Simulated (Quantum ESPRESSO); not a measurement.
# Monolayer H-MoSe2: surface electronic structure, part 2 of 5

Wanted: the bands by layer, the work function or ionisation potential, and valence spectra of monolayer H-MoSe2.

From the literature, measured:
- Band energy, valence band maximum at K minus that at Gamma: 0.44 eV (micro-ARPES; exfoliated monolayer, graphene cap, graphite support; 110 K; Monolayer on graphite with graphene cap; analyzer energy resolution about 50 meV). “Determination of band offsets, hybridization, and exciton binding in 2D semiconductor heterostructures”, 2017, pmc:5298850.
- Spin–orbit splitting, valence band splitting at K: 180 meV (ARPES (earlier work); monolayer MoSe2; rounded literature value quoted for comparison). Quoted in “Electronic Structure, Surface Doping, and Optical Response in Epitaxial WSe2 Thin Films”, 2016, arxiv:1603.06308.
- Band energy, top valence band at Gamma relative to Fermi level: -1.91 eV (ARPES, 70 eV photons; MBE-grown monolayer, no potassium doping; 40 K; Relative to Fermi level, which depends on doping and substrate; only differences between band energies compare with an ideal-crystal calculation). “Direct observation of the transition from indirect to direct bandgap in atomically thin epitaxial MoSe2”, 2014, arxiv:1401.3386.

Quantum ESPRESSO 7.5; DFT, PBEsol, plane waves, ultrasoft GBRV pseudopotentials, scalar-relativistic (the session's first sound run).

So far, gap on the k-mesh (eV): step 2 (relaxing the atoms) 1.50.

**3. Self-consistent run**

The self-consistent run comes first.

scf.in

```
&control
  calculation = 'scf'
  prefix = 'pes'
  outdir = './tmp'
  pseudo_dir = './pp'
  tprnfor = .true.
/
&system
  ibrav = 0
  nat = 3
  ntyp = 2
  ecutwfc = 40.0
  ecutrho = 200.0
  occupations = 'smearing'
  nbnd = 21
  smearing = 'fd'
  degauss = 0.00147
/
&electrons
  conv_thr = 1.8e-08
  mixing_beta = 0.3
  electron_maxstep = 120
  mixing_mode = 'local-TF'
/
ATOMIC_SPECIES
Se 78.9710 se_pbesol_v1.uspp.F.UPF
Mo 95.9500 mo_pbesol_v1.uspp.F.UPF
CELL_PARAMETERS angstrom
 3.292001890 0.000000000 0.000000000
 -1.646000940 2.850955940 0.000000000
 0.000000000 0.000000000 18.225536390
ATOMIC_POSITIONS crystal
Se 0.000000000 0.000000000 0.590462890
Mo 0.333333330 0.666666670 0.499942800
Se 0.000000000 0.000000000 0.409416980
K_POINTS automatic
12 12 1 0 0 0
```

The run is started by

```sh
> OMP_NUM_THREADS=1 mpirun -n 4 pw.x -nk 4 -in scf.in > scf.out
```

Log:

```text
[banner, memory and clock lines left out]
Program PWSCF v.7.5 starts

          URL

     Message from routine setup:
     using ibrav=0 with symmetry is DISCOURAGED, use correct ibrav instead

     G-vector sticks info

     bravais-lattice index     =            0
     lattice parameter (alat)  =       6.2210  a.u.
     unit-cell volume          =    1154.3234 (a.u.)^3
     number of atoms/cell      =            3
     number of atomic types    =            2
     number of electrons       =        26.00
     number of Kohn-Sham states=           21
     kinetic-energy cutoff     =      40.0000  Ry
     charge density cutoff     =     200.0000  Ry
     scf convergence threshold =      1.8E-08
     mixing beta               =       0.3000
     number of iterations used =            8  local-TF  mixing
     Exchange-correlation= SLA  PW   PSX  PSC
                           (   1   4  10   8   0   0   0)

     celldm(1)=   6.220982  celldm(2)=   0.000000  celldm(3)=   0.000000
     celldm(4)=   0.000000  celldm(5)=   0.000000  celldm(6)=   0.000000

     crystal axes: (cart. coord. in units of alat)
               a(1) = (   1.000000   0.000000   0.000000 )
               a(2) = (  -0.500000   0.866025   0.000000 )
               a(3) = (   0.000000   0.000000   5.536308 )

     reciprocal axes: (cart. coord. in units 2 pi/alat)
               b(1) = (  1.000000  0.577351 -0.000000 )
               b(2) = (  0.000000  1.154701  0.000000 )
               b(3) = (  0.000000 -0.000000  0.180626 )

     PseudoPot. # 1 for Se read from file:
     ./pp/se_pbesol_v1.uspp.F.UPF
     Pseudo is Ultrasoft + core correction, Zval =  6.0
     Generated by new atomic code, or converted to UPF format
     Using radial grid of  877 points,  6 beta functions with:
                l(1) =   0
                l(2) =   0
                l(3) =   1
                l(4) =   1
                l(5) =   2
                l(6) =   2
     Q(r) pseudized with  8 coefficients,  rinner =    1.300   1.300   1.300
                                                       1.300   1.300

     PseudoPot. # 2 for Mo read from file:
     ./pp/mo_pbesol_v1.uspp.F.UPF
     Pseudo is Ultrasoft + core correction, Zval = 14.0
     Generated by new atomic code, or converted to UPF format
     Using radial grid of  889 points,  6 beta functions with:
                l(1) =   0
                l(2) =   0
                l(3) =   1
                l(4) =   1
                l(5) =   2
                l(6) =   2
     Q(r) pseudized with  6 coefficients,  rinner =    1.000   1.000   1.000
                                                       1.000   1.000

     atomic species   valence    mass     pseudopotential
     Se                6.00    78.97100     Se( 1.00)
     Mo               14.00    95.95000     Mo( 1.00)

      6 Sym. Ops. (no inversion) found

   Cartesian axes

     site n.     atom                  positions (alat units)
         1        Se     tau(   1) = (   0.0000000   0.0000000   3.2689844  )
         2        Mo     tau(   2) = (  -0.0000000   0.5773500   2.7678373  )
         3        Se     tau(   3) = (   0.0000000   0.0000000   2.2666585  )

     number of k points=    19  Fermi-Dirac smearing, width (Ry)=  0.0015
                       cart. coord. in units 2pi/alat
        k(    1) = (   0.0000000   0.0000000   0.0000000), wk =   0.0138889
        k(    2) = (   0.0000000   0.0962251   0.0000000), wk =   0.0833333
        k(    3) = (   0.0000000   0.1924502   0.0000000), wk =   0.0833333
        k(    4) = (   0.0000000   0.2886753   0.0000000), wk =   0.0833333
        k(    5) = (   0.0000000   0.3849004   0.0000000), wk =   0.0833333
        k(    6) = (   0.0000000   0.4811254   0.0000000), wk =   0.0833333
        k(    7) = (   0.0000000  -0.5773505   0.0000000), wk =   0.0416667
        k(    8) = (   0.0833333   0.1443376   0.0000000), wk =   0.0833333
        k(    9) = (   0.0833333   0.2405627   0.0000000), wk =   0.1666667
        k(   10) = (   0.0833333   0.3367878   0.0000000), wk =   0.1666667
        k(   11) = (   0.0833333   0.4330129   0.0000000), wk =   0.1666667
        k(   12) = (   0.0833333   0.5292380   0.0000000), wk =   0.1666667
        k(   13) = (   0.1666667   0.2886753   0.0000000), wk =   0.0833333
        k(   14) = (   0.1666667   0.3849004   0.0000000), wk =   0.1666667
        k(   15) = (   0.1666667   0.4811254   0.0000000), wk =   0.1666667
        k(   16) = (   0.1666667   0.5773505   0.0000000), wk =   0.0833333
        k(   17) = (   0.2500000   0.4330129   0.0000000), wk =   0.0833333
        k(   18) = (   0.2500000   0.5292380   0.0000000), wk =   0.1666667
        k(   19) = (   0.3333333   0.5773505   0.0000000), wk =   0.0277778

     Dense  grid:    54893 G-vectors     FFT dimensions: (  30,  30, 160)

     Smooth grid:    39535 G-vectors     FFT dimensions: (  25,  25, 144)

     Initial potential from superposition of free atoms

     starting charge      25.9989, renormalised to      26.0000

     negative rho (up, down):  2.376E-03 0.000E+00
     Starting wfcs are   21 randomized atomic wfcs

     per-process dynamical memory:    47.1 Mb

     Self-consistent Calculation

     iteration #  1     ecut=    40.00 Ry     beta= 0.30
     Davidson diagonalization with overlap
     ethr =  1.00E-02,  avg # of iterations =  6.9

     Threshold (ethr) on eigenvalues was too large:
     Diagonalizing with lowered threshold

     Davidson diagonalization with overlap
     ethr =  8.27E-04,  avg # of iterations =  1.2

     negative rho (up, down):  1.257E-03 0.000E+00

     total energy              =    -226.12603188 Ry
     estimated scf accuracy    <       0.22152785 Ry

     iteration #  2     ecut=    40.00 Ry     beta= 0.30
     Davidson diagonalization with overlap
     ethr =  8.52E-04,  avg # of iterations =  1.0

     negative rho (up, down):  2.263E-04 0.000E+00

     total energy              =    -226.09764059 Ry
     estimated scf accuracy    <       0.12344036 Ry

     iteration #  3     ecut=    40.00 Ry     beta= 0.30
     Davidson diagonalization with overlap
     ethr =  4.75E-04,  avg # of iterations =  3.2

     negative rho (up, down):  1.148E-04 0.000E+00

     total energy              =    -226.10242527 Ry
     estimated scf accuracy    <       0.01530905 Ry

     iteration #  4     ecut=    40.00 Ry     beta= 0.30
     Davidson diagonalization with overlap
     ethr =  5.89E-05,  avg # of iterations =  5.1

     negative rho (up, down):  1.024E-04 0.000E+00

     total energy              =    -226.10331263 Ry
     estimated scf accuracy    <       0.00507322 Ry

     iteration #  5     ecut=    40.00 Ry     beta= 0.30
     Davidson diagonalization with overlap
     ethr =  1.95E-05,  avg # of iterations =  2.4

     negative rho (up, down):  1.035E-04 0.000E+00

     total energy              =    -226.10222505 Ry
     estimated scf accuracy    <       0.00320640 Ry

     iteration #  6     ecut=    40.00 Ry     beta= 0.30
     Davidson diagonalization with overlap
     ethr =  1.23E-05,  avg # of iterations =  5.6

     negative rho (up, down):  9.112E-05 0.000E+00

     total energy              =    -226.10231357 Ry
     estimated scf accuracy    <       0.00104424 Ry

     iteration #  7     ecut=    40.00 Ry     beta= 0.30
     Davidson diagonalization with overlap
     ethr =  4.02E-06,  avg # of iterations =  3.0

     negative rho (up, down):  3.544E-03 0.000E+00

     total energy              =    -226.10231327 Ry
     estimated scf accuracy    <       0.00078474 Ry

     iteration #  8     ecut=    40.00 Ry     beta= 0.30
     Davidson diagonalization with overlap
     ethr =  3.02E-06,  avg # of iterations =  5.9

     negative rho (up, down):  3.139E-03 0.000E+00

     total energy              =    -226.10235267 Ry
     estimated scf accuracy    <       0.00022132 Ry

     iteration #  9     ecut=    40.00 Ry     beta= 0.30
     Davidson diagonalization with overlap
     ethr =  8.51E-07,  avg # of iterations =  1.8

     negative rho (up, down):  3.330E-03 0.000E+00

     total energy              =    -226.10246646 Ry
     estimated scf accuracy    <       0.00012704 Ry

     iteration # 10     ecut=    40.00 Ry     beta= 0.30
     Davidson diagonalization with overlap
     ethr =  4.89E-07,  avg # of iterations =  4.9

     negative rho (up, down):  2.932E-03 0.000E+00

     total energy              =    -226.10248224 Ry
     estimated scf accuracy    <       0.00000902 Ry

     iteration # 11     ecut=    40.00 Ry     beta= 0.30
     Davidson diagonalization with overlap
     ethr =  3.47E-08,  avg # of iterations =  5.9

     negative rho (up, down):  2.475E-03 0.000E+00

     total energy              =    -226.10249506 Ry
     estimated scf accuracy    <       0.00000256 Ry

     iteration # 12     ecut=    40.00 Ry     beta= 0.30
     Davidson diagonalization with overlap
     ethr =  9.83E-09,  avg # of iterations =  2.5

     negative rho (up, down):  2.480E-03 0.000E+00

     total energy              =    -226.10249565 Ry
     estimated scf accuracy    <       0.00000013 Ry

     iteration # 13     ecut=    40.00 Ry     beta= 0.30
     Davidson diagonalization with overlap
     ethr =  5.16E-10,  avg # of iterations =  3.4

     negative rho (up, down):  2.479E-03 0.000E+00

     End of self-consistent calculation

          k = 0.0000 0.0000 0.0000 (  4941 PWs)   bands (ev):

   -60.6330 -34.8217 -34.6331 -34.6331 -14.2259 -13.1512  -5.4232  -2.1247
    -2.1247  -1.7415  -1.0991  -1.0991  -0.1589   3.0250   3.0250   3.3096
     3.3096   4.5183   5.0008   5.4026   6.3310

          k = 0.0000 0.0962 0.0000 (  4967 PWs)   bands (ev):

   -60.6314 -34.8179 -34.6514 -34.6373 -14.1291 -13.0998  -5.3055  -2.3733
    -2.0725  -2.0265  -1.2583  -0.9150  -0.1898   2.7428   2.8698   3.1578
     3.1769   4.6903   5.1355   5.6790   6.7178

          k = 0.0000 0.1925 0.0000 (  4917 PWs)   bands (ev):

   -60.6269 -34.8073 -34.7013 -34.6487 -13.8523 -12.9529  -4.9935  -2.9798
    -2.6523  -1.7510  -1.6360  -0.9048  -0.3584   2.2345   2.4678   2.8003
     3.5186   5.0833   5.5207   6.1258   7.6322

          k = 0.0000 0.2887 0.0000 (  4921 PWs)   bands (ev):

   -60.6207 -34.7929 -34.7687 -34.6642 -13.4378 -12.7344  -4.6873  -3.6266
    -3.3244  -2.0634  -1.3595  -1.2210  -0.7135   1.9814   2.4195   2.6878
     3.8602   5.6815   6.1271   6.6502   8.1148

          k = 0.0000 0.3849 0.0000 (  4949 PWs)   bands (ev):

   -60.6146 -34.8354 -34.7785 -34.6797 -12.9658 -12.4902  -4.9385  -4.0130
    -3.8013  -2.4256  -1.5425  -0.9582  -0.9333   2.0890   2.1528   3.1631
     4.0994   6.4254   6.8703   7.2199   7.4303

          k = 0.0000 0.4811 0.0000 (  4931 PWs)   bands (ev):

   -60.6101 -34.8837 -34.7679 -34.6910 -12.5667 -12.2902  -5.4544  -4.5433
    -3.7842  -2.6618  -1.7235  -0.7849  -0.6722   2.0457   2.3258   3.5596
     4.2256   6.0883   7.2728   7.3561   8.0998

          k = 0.0000-0.5774 0.0000 (  4932 PWs)   bands (ev):

   -60.6085 -34.9013 -34.7640 -34.6951 -12.4049 -12.2115  -5.6761  -4.7430
    -3.8022  -2.7433  -1.7779  -0.6307  -0.5734   2.0312   2.4636   3.7007
     4.2633   5.5641   7.4708   7.6044   8.2770

          k = 0.0833 0.1443 0.0000 (  4929 PWs)   bands (ev):

   -60.6283 -34.8107 -34.6846 -34.6460 -13.9422 -13.0005  -5.0883  -2.7899
    -2.4510  -1.8510  -1.6469  -0.7583  -0.2888   2.3907   2.4385   2.8706
     3.4475   4.9610   5.3957   6.0130   7.4215

          k = 0.0833 0.2406 0.0000 (  4929 PWs)   bands (ev):

[...]
3.8047   5.4573   5.8955   6.4949   7.9851

          k = 0.0833 0.3368 0.0000 (  4929 PWs)   bands (ev):

[...]
4.0615   6.1562   6.5899   7.0936   8.0793

          k = 0.0833 0.4330 0.0000 (  4935 PWs)   bands (ev):

[...]
4.1379   6.6680   7.1842   7.3497   7.8361

          k = 0.0833 0.5292 0.0000 (  4948 PWs)   bands (ev):

[...]
4.0214   5.8276   7.8228   7.9225   8.4380

          k = 0.1667 0.2887 0.0000 (  4932 PWs)   bands (ev):

[...]
4.0813   6.0630   6.4926   7.0627   8.5308

          k = 0.1667 0.3849 0.0000 (  4939 PWs)   bands (ev):

[...]
4.2071   6.8268   7.2466   7.5966   7.8892

          k = 0.1667 0.4811 0.0000 (  4936 PWs)   bands (ev):

[...]
4.2101   6.4601   7.9204   8.0251   8.6251

          k = 0.1667 0.5774 0.0000 (  4942 PWs)   bands (ev):

   -60.6070 -34.8795 -34.7606 -34.7368 -12.2892 -12.1343  -5.2981  -4.8569
    -3.6929  -2.9345  -2.2278  -1.7841  -0.1770   1.9642   2.7546   3.2389
     4.1841   5.9632   8.5006   8.6372   8.8439

          k = 0.2500 0.4330 0.0000 (  4932 PWs)   bands (ev):

   -60.6085 -34.8520 -34.7640 -34.7457 -12.4390 -12.2047  -4.9286  -4.6161
    -3.4617  -3.0869  -2.7778  -1.5268  -0.3506   1.9981   2.5471   2.8173
     4.3403   6.9906   7.7556   8.0073   8.3099

          k = 0.2500 0.5292 0.0000 (  4904 PWs)   bands (ev):

   -60.6062 -34.8556 -34.7722 -34.7587 -12.2222 -12.0879  -4.9450  -4.8900
    -3.6202  -3.0938  -2.9617  -1.8514  -0.0858   1.7839   2.8436   3.0069
     4.4693   6.4444   7.6690   8.6853   9.1019

          k = 0.3333 0.5774 0.0000 (  4926 PWs)   bands (ev):

   -60.6054 -34.8364 -34.8025 -34.7568 -12.1444 -12.0421  -5.0619  -4.5127
    -3.9760  -3.3439  -2.8822  -2.0082   0.0793   1.5785   2.7330   3.2766
     4.6103   6.6868   6.9552   9.0685   9.8732

     the Fermi energy is     0.6560 ev

!    total energy              =    -226.10249591 Ry
     estimated scf accuracy    <       0.00000001 Ry
     smearing contrib. (-TS)   =      -0.00000000 Ry
     internal energy E=F+TS    =    -226.10249591 Ry

     The total energy is F=E-TS. E is the sum of the following terms:
     one-electron contribution =    -888.10303510 Ry
     hartree contribution      =     445.65534046 Ry
     xc contribution           =     -78.12014937 Ry
     ewald contribution        =     294.46534810 Ry

     convergence has been achieved in  13 iterations

     negative rho (up, down):  2.479E-03 0.000E+00

     Forces acting on atoms (cartesian axes, Ry/au):

     atom    1 type  1   force =     0.00000000    0.00000000    0.00271078
     atom    2 type  2   force =     0.00000000    0.00000000   -0.00005633
     atom    3 type  1   force =     0.00000000    0.00000000   -0.00265445

     Total force =     0.003794     Total SCF correction =     0.000029

     XML data file, charge density, pseudopotentials, collected wavefunctions

                                        0.00s GPU  (     306 calls)
```

It took 14 s on 4 MPI ranks of Arm Neoverse V2, shared host; 55 s of CPU time.

Numbers from this step:

```yaml
free_energy: -3076.2812 eV
fermi_energy: 0.6560 eV
gap_on_the_k_mesh: 1.499 eV
```

**4. Planar potential and vacuum level**

pp.x writes the bare plus Hartree potential and average.x takes its planar mean, whose flat part in the vacuum is the vacuum level.

pp.in

```
&inputpp
  prefix = 'pes'
  outdir = './tmp'
  filplot = 'v.dat'
  plot_num = 11
/
```

average.in

```
1
v.dat
1.0
400
3
3.779
```

The run is started by

```sh
> OMP_NUM_THREADS=1 pp.x -in pp.in > pp.out
> OMP_NUM_THREADS=1 average.x < average.in > average.out
```

Log:

```text
[banner, memory and clock lines left out]
Program POST-PROC v.7.5 starts

          URL

     ./tmp/pes.save/

     IMPORTANT: XC functional enforced from input :
     Exchange-correlation= PBESOL
                           (   1   4  10   8   0   0   0)
     Any further DFT definition will be discarded
     Please, verify this is what you really want

     G-vector sticks info

     negative rho (up, down):  2.479E-03 0.000E+00

     Calling punch_plot, plot_num =  11
     Writing data to file  v.dat
     Message from routine chdens:
     namelist plot not found or invalid, exiting
```

Wall time 1.6 s (1 MPI rank).

Numbers from this step:

```
ionisation potential, upper face                                    : 5.406 eV
upper vacuum level less the lowest empty level (Kohn–Sham affinity) : 3.907 eV
ionisation potential, lower face                                    : 5.406 eV
```

From the valence-band maximum. Planar mean, electrostatic potential against z:

```tsv
z (Å)	planar mean, electrostatic potential (eV)
0	5.41
1	5.41
2	5.41
3	5.41
4	5.40
5	5.37
6	4.73
7	-7.45
8	-7.69
9	-24.0
10	-5.10
11	-13.3
12	4.07
13	5.34
14	5.40
15	5.41
16	5.41
17	5.41
18	5.41
```

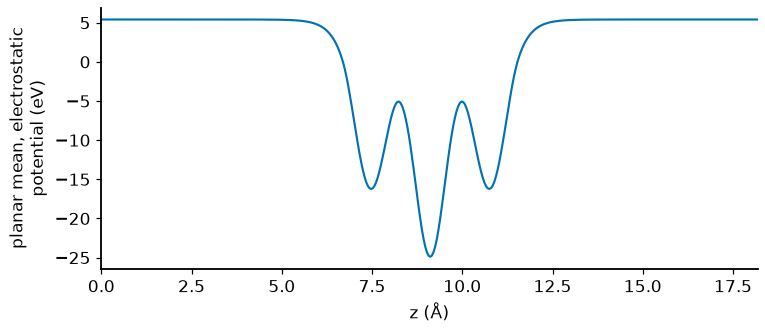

Planar mean, electrostatic potential, plotted against z.

(Continued in part 3 of 5.)

[Logs are printed without paths, hosts, clocks, repeated set-up lines and the standing remarks that a program may print on its own settings, such as how far it seeks lower states.]

[Hosts, paths, dates, database ids (printed as entryN), source tags and the programs' standing remarks are cut or masked in the printed files.]

[Maps of the electrostatic potential energy from the unnamed code leave out the sawtooth potential of an applied field or a dipole correction, so their vacuum need not be flat; work functions include it.]
